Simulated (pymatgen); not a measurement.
# Reading strain from powder lines: Be₂Mo

Be₂Mo (space group P6₃/mmc, No. 194); a = 4.442 Å and c = 7.289 Å (computed by DFT). Kinematic patterns for Cu Kα₁ radiation (1.5406 Å), computed for this cell and for copies with all axes scaled by −2.0 % and +0.5 %.

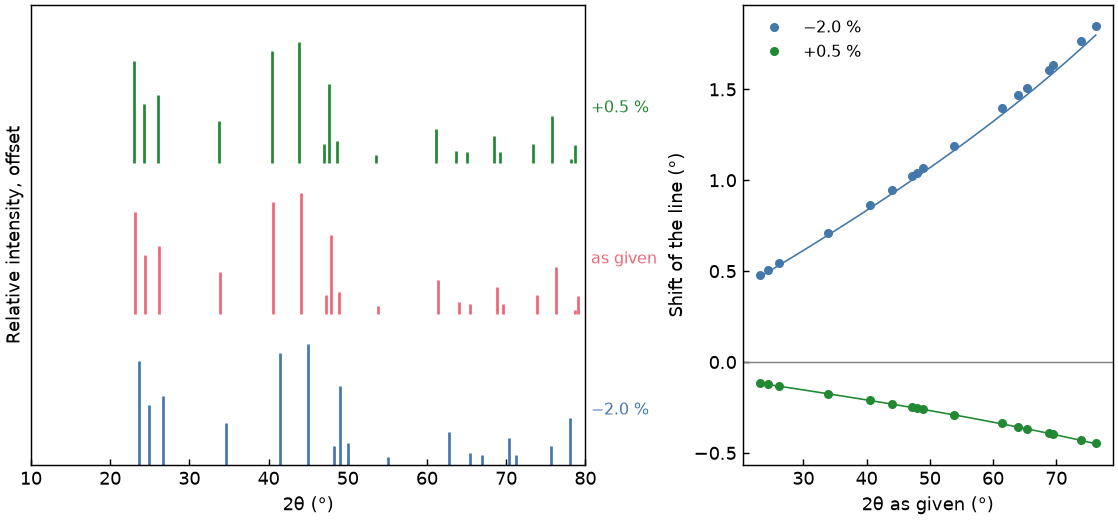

When every axis shrinks by 2.0 %, (100) at 23.10° moves by 0.48° and (213) at 76.25° by 1.85°. Differentiating Bragg's law gives Δ(2θ) = −2 tan θ · Δd/d (the curves on the right), so the same strain shifts lines at high angles most. That's why lattice constants are best taken from them. The run says nothing on whether this crystal structure is the stable one.

What the underlying runs cost (pymatgen, X-ray powder pattern, Be2Mo): 3 runs, 1.1 to 1.2 s each, on 1 thread of AMD EPYC 9R45 (Zen 5), shared host.
